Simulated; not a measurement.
# TlCl: single-point calculation

- system: TlCl (P4/mmm, 2 atoms in the cell)
- method: DFT PBE+D3(BJ), scalar-relativistic, plane waves, PAW, no spin polarisation

The structure derives from an entry of the Crystallography Open Database. Figures and captions count atoms from 1; the log counts them from 0 in places.

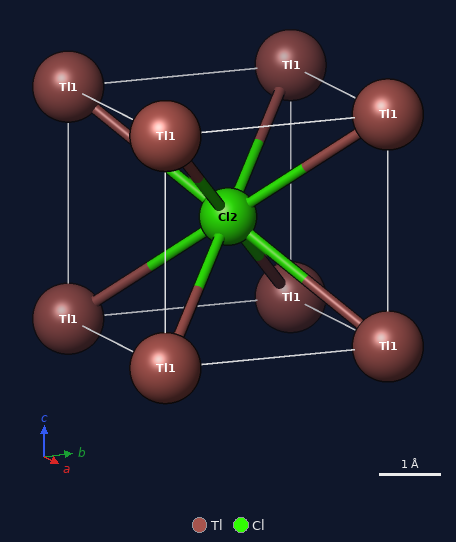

**Figure 1.** The structure (ball-and-stick view of the cell of the calculation, seen slightly off an axis; atoms are numbered from 1 in the order of the input).

**The input**
```yaml
crystal:
  lattice:
    - [3.9960333046, 0.0, 0.0]
    - [0.0, 3.9960333046, 0.0]
    - [0.0, 0.0, 3.9176797104]
  atoms:
    - { symbol: Tl, position: [0.0, 0.0, 0.0] }
    - { symbol: Cl, position: [0.5, 0.5, 0.5] }
basis:
  ecutwfc: 420
kpoints:
  mp_grid: { grid: [8, 8, 8] }
hamiltonian:
  xc: pbe
  dispersion: d3bj
scf:
  occupations: { method: gaussian, width: 0.05 }
output:
  forces: true
  stress: true
  eigenvalues: true
  write_density: true
  write_potential: true
  elf: true
  volumetric_format: npy
```

Machine: 1 thread of AMD EPYC (Zen 5), 64 GiB of memory available, shared host.

Run as:
```bash
dft run input.yaml --threads 1 --pin off --max-ram 2048MiB --backend cpu --events-out ev --progress --plain --runs-dir out
```

**Log**
```
Engine: dft, x86_64-unknown-linux-gnu
Pseudopotentials: kind: paw
Pseudopotential: Tl, paw, valence charge 13, recommended cutoff 420 eV (normal), Tl.paw
Pseudopotential: Cl, paw, valence charge 7, recommended cutoff 420 eV (normal), Cl.paw
Functional definition: PBE
  parameter kappa = 0.804
  parameter beta = 0.06672455060314922
  exchange = pbe_x(kappa = kappa, mu = beta*pi^2/3)
  correlation = pbe_c(beta = beta)
Crystal: 2 atoms, lattice volume = 62.559 Å³
Basis set: ecut = 420 eV, 1229 PW (Γ), exchange–correlation on 54×54×54 points (8 copies of the dense FFT grid, shifted against one another)
Bands: 14, of which v1, the nominal top of the filled ones, is band 10 counted from 1 (9 counted from 0)
Symmetry: 16 space group operations
Space group: P4/mmm (ITA 123), of the structure as read, at distance tolerance 4.0e-5 Å
k-points: 75 of 512
Non-local potential: Tl, projectors of the file, l = 0: 2, l = 1: 2, l = 2: 2, l = 3: 1
Non-local potential: Cl, projectors of the file, l = 0: 2, l = 1: 2, l = 2: 2
PAW form: soft (Blöchl's): semilocal exchange-correlation on the pseudo side does not see the compensation charge
PAW one-centre angular grid: Tl, 590 points (default); XC on 64 Gauss nodes
PAW one-centre angular grid: Cl, 110 points (default); XC on 64 Gauss nodes
Initial density: superposition of atomic densities (neutral atoms: chi_scale 0, normalization atom), corrected by the library's trained network
Initial wavefunctions: pseudopotential atomic-orbital guess
Functional: x = pbe(κ = 0.804, μ = 0.2195149727645171), c = pbe(β = 0.06672455060314922)
SCF iter   1: F=—  HF=-12526.125759 eV  |F-HF|=—  |Δ(HF+E_count)|=         —  Δρ=5.77e-4  dr2=3.52e-4  ethr=1.77e-3  ⟨swp⟩=6.1  Hψ=5769  notcnv=0
preconditioner: auto → Resta (q_TF=auto, 2.256 Å⁻¹)  ε∞=3.5  [insulator: Δε(μ)=2.215 eV  Ē_g=13.152 eV  σ=0.050 eV  W_gap=1.00  n_scr=18 (ndim 8)  ℏωp=21.0 eV  f_vac=0.000  D(μ)=0.00/eV (n_scr^D=0)  ε∞_Penn≈3.5]
SCF iter   2: F=—  HF=-12526.125132 eV  |F-HF|=—  |Δ(HF+E_count)|=   6.27e-4  Δρ=8.34e-4  dr2=7.85e-4  ethr=1.76e-6  ⟨swp⟩=2.9  Hψ=2537  notcnv=0
SCF iter   3: F=—  HF=-12526.125010 eV  |F-HF|=—  |Δ(HF+E_count)|=   1.21e-4  Δρ=5.43e-4  dr2=3.49e-4  ethr=1.76e-6  ⟨swp⟩=1.0  Hψ=1052  notcnv=0
SCF iter   4: F=—  HF=-12526.124940 eV  |F-HF|=—  |Δ(HF+E_count)|=   7.05e-5  Δρ=2.94e-4  dr2=1.01e-4  ethr=1.74e-6  ⟨swp⟩=1.0  Hψ=1051  notcnv=0
SCF iter   5: F=—  HF=-12526.124917 eV  |F-HF|=—  |Δ(HF+E_count)|=   2.25e-5  Δρ=7.15e-5  dr2=2.91e-6  ethr=5.05e-7  ⟨swp⟩=2.0  Hψ=1800  notcnv=0
SCF iter   6: F=—  HF=-12526.124924 eV  |F-HF|=—  |Δ(HF+E_count)|=   7.00e-6  Δρ=1.77e-4  dr2=3.67e-5  ethr=1.45e-8  ⟨swp⟩=2.0  Hψ=1800  notcnv=0
SCF iter   7: F=—  HF=-12526.124917 eV  |F-HF|=—  |Δ(HF+E_count)|=   7.74e-6  Δρ=9.68e-5  dr2=1.15e-5  ethr=1.45e-8  ⟨swp⟩=2.0  Hψ=1800  notcnv=0
SCF iter   8: F=—  HF=-12526.124914 eV  |F-HF|=—  |Δ(HF+E_count)|=   2.48e-6  Δρ=5.15e-5  dr2=3.29e-6  ethr=1.45e-8  ⟨swp⟩=2.0  Hψ=1282  notcnv=0
SCF iter   9: F=—  HF=-12526.124913 eV  |F-HF|=—  |Δ(HF+E_count)|=   9.11e-7  Δρ=1.42e-5  dr2=2.56e-7  ethr=1.45e-8  ⟨swp⟩=2.0  Hψ=1246  notcnv=0
SCF iter  10: F=-12526.124913 eV  HF=-12526.124913 eV  |F-HF|=6.55e-11  |Δ(HF+E_count)|=   7.36e-8  Δρ=2.89e-7  dr2=2.92e-11  ethr=5.00e-10  ⟨swp⟩=6.0  Hψ=6418  notcnv=0
WARN: dispersion: an atom stands within reach of a switch of its C6 between two reference coordination numbers of its element: through that C6 alone, e_disp changes by 0.025 eV or more while the distances to its neighbours run over a stretch of 0.05 Å that contains this geometry (sites counted from 0 in the run's list of atoms or, in a supercell that it derives, in that cell's: here a list of 2) — site 0 (Tl): coordination number 1.888 (about 1.57 to 2.20 with every neighbour 0.05 Å farther or nearer), switch near 1.428 between the references 1.930 (weight 0.96) and 0.927 (weight 0.02), e_disp changing by some 0.03 eV. This is how the published method behaves, and the energy and the forces stay consistent. Where you compare this geometry's total energy with another's, compare their components.e_disp too, and, where the geometries are yours to choose, keep both on one side of the switch, which a site's coordination number tells: a relaxation that ends in reach of it can search the other side under relax.adjacent_minimum: search, except where no move that the cell, the constraints and the symmetry allow carries the atom there
SCF 1 converged in 10 iterations: F = -12526.124913 eV  dr2 = 2.92e-11
  greatest PAW one-centre occupation: 0.967 electrons in one spin orbital (limit 2), on the Tl atom at site 0 (counted from 0), in its partial waves of l = 2
```

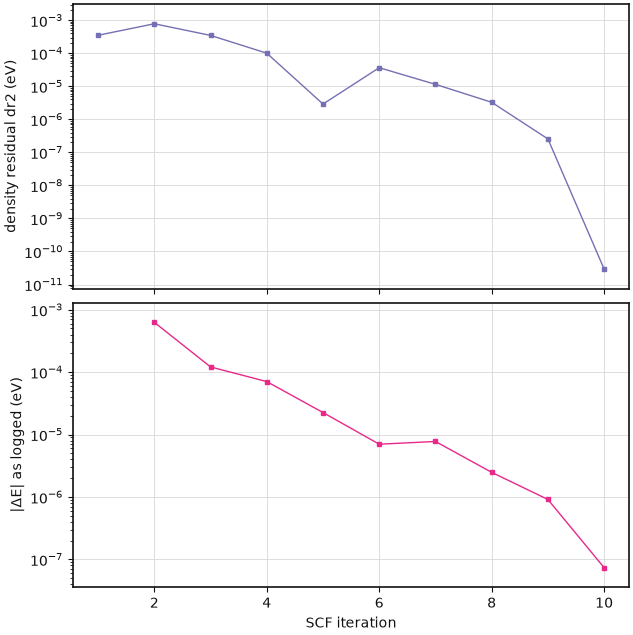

**Figure 2.** Convergence of the self-consistent field: density residual dr2 and size of the energy change against the SCF iteration. The residual falls unevenly and jumps up by a factor of two or more 2 times on the way down.

```
SCF converged after 10 iterations
Free energy (F): -12526.124913 eV
Harris-Foulkes:  -12526.124913 eV  (|F-HF|=6.55e-11)
Internal energy: -12526.124913 eV  (E = F + TS)
E sigma→0 (E₀):  -12526.124913 eV
Fermi energy:    4.993106 eV
--- Per-component energies (eV) ---
  E_band       = -60.052135
  E_kinetic    = 491.064743
  E_local      = -1267.285694  (includes V_loc(G=0)·N_el)
  E_nonlocal   = 346.334536
  E_hartree    = 449.528715
  E_xc         = -337.778356
  E_vxc        = -263.517408  (∫ρ·V_xc dr)
  E_paw        = -10820.971697  (= ΣΔE_a)
  E_vpaw       = -265.705803  (= ΣTr[D̂ρ^β])
  E_aug_tail   = 0.000123  (compensation charges beyond the density's cutoff)
  E_ewald      = -1386.489883
  E_disp       = -0.527399  (pairwise vdW)
  E_smearing   = -0.000000  (= −TS)
  E_closure    = -0.000000  (closes the sum)
  Σ components = -12526.124913   (vs F -12526.124913, Δ=0.00e0)
--- Forces (eV/Å), atoms counted from 1 ---
  atom   1  Tl    -0.00000000     0.00000000     0.00000000
  atom   2  Cl     0.00000000     0.00000000     0.00000000
  max |Σ_I F_I| component: 4.14e-30 eV/Å
--- Stress (GPa, compression-positive) ---
       -1.809341       0.000000       0.000000
        0.000000      -1.809341       0.000000
        0.000000       0.000000      -1.242828
  P = ⅓ Tr σ = -1.6205 GPa (-16.205 kbar)
--- Band table (eV; the first three rows and the last of 75) ---
  k-point 0: bands = ["-9.3159", "-5.9177", "-5.8953", "-5.7250", "-5.7250", "-5.7232", "-0.4556", "2.7556", "2.7556", "2.8727", "11.2263", "11.2263", "11.4381", "11.8213"]
  k-point 1: bands = ["-9.2893", "-5.8955", "-5.8937", "-5.7341", "-5.7341", "-5.7224", "-0.5209", "2.8057", "2.8057", "2.9228", "10.0283", "11.1047", "11.1047", "11.9258"]
  k-point 2: bands = ["-9.2235", "-5.8901", "-5.8427", "-5.7560", "-5.7560", "-5.7203", "-0.6864", "2.9308", "2.9308", "3.1319", "8.2630", "10.7964", "10.7964", "12.2277"]
  k-point 74: bands = ["-8.9187", "-5.8498", "-5.8498", "-5.8365", "-5.6790", "-5.6761", "1.5926", "2.3220", "2.3569", "2.3569", "6.6582", "6.8051", "6.8051", "16.0657"]
```

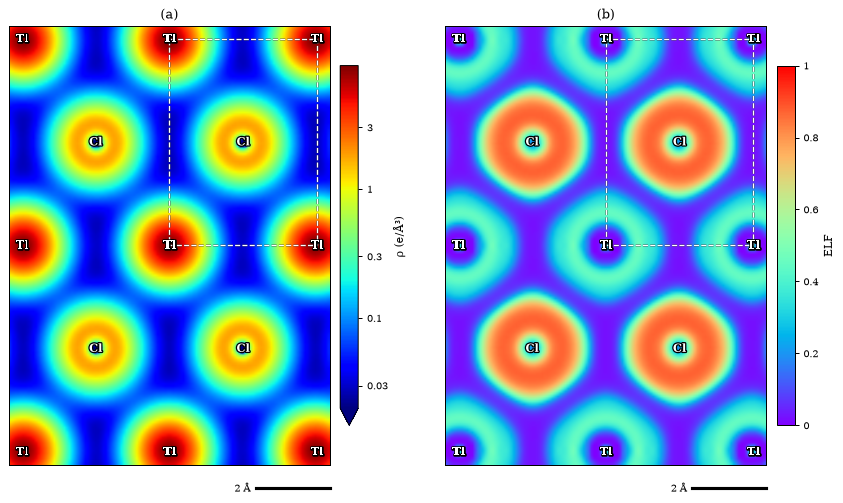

**Figure 3.** (a) valence pseudo-density; (b) electron localisation function on the (011̄) plane of the conventional cell. The section cuts through Tl and Cl sites. Away from the nuclei the density in this plane falls to 0.03 e/Å³ at its lowest. In a PAW calculation such maps are meaningful between the atoms, not at the nuclei.

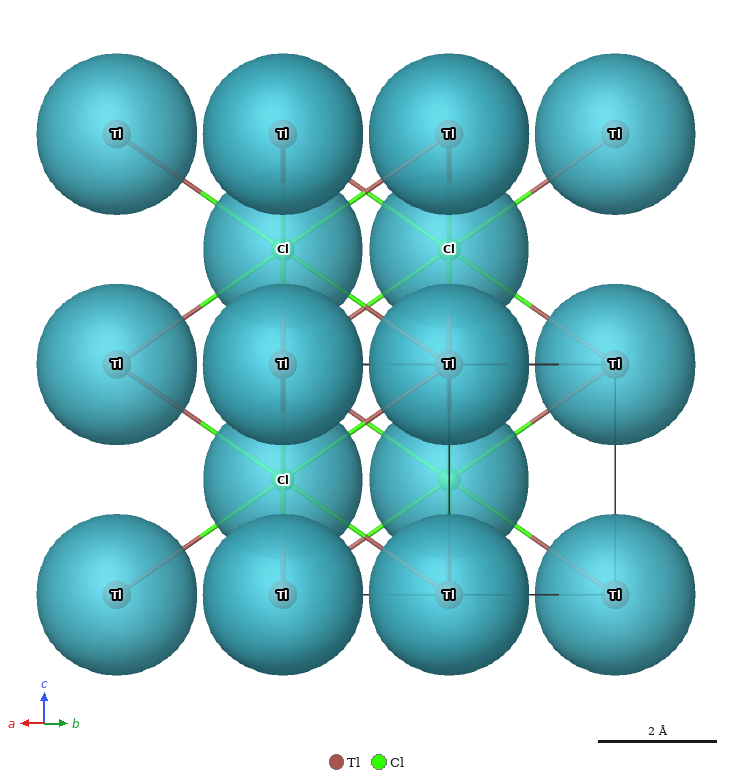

**Figure 4.** Isosurface of the valence electron density at 0.15 e/Å³ (cyan), seen along [110]. Sticks mark near contacts. The outline is the cell set on symmetry axes. At this value the density breaks into separate islands; it holds about 85 % of the electrons treated as valence (semicore included). It is pinched off along the Tl–Cl (3.44 Å) contacts. On the grid the lowest density along these lines, outside the cores, is 0.08 e/Å³ (Tl–Cl, 3.44 Å).

**Results in brief**

| quantity | value |
| --- | --- |
| outcome | converged |
| space group (tolerance 0.01 Å) | P4/mmm (123) |
| electrons treated | 20 |
| free energy | −12526.1249 eV |
| Fermi energy | 4.993 eV |
| gap on the k-point mesh | 2.22 eV |
| pressure | −1.62 GPa |
| largest force (length of the vector) | under 0.001 eV/Å |
| wall time | 1.8 s |
| peak memory | 0.39 GiB |

**Remarks**

Spin–orbit coupling is left out, which matters for Tl.
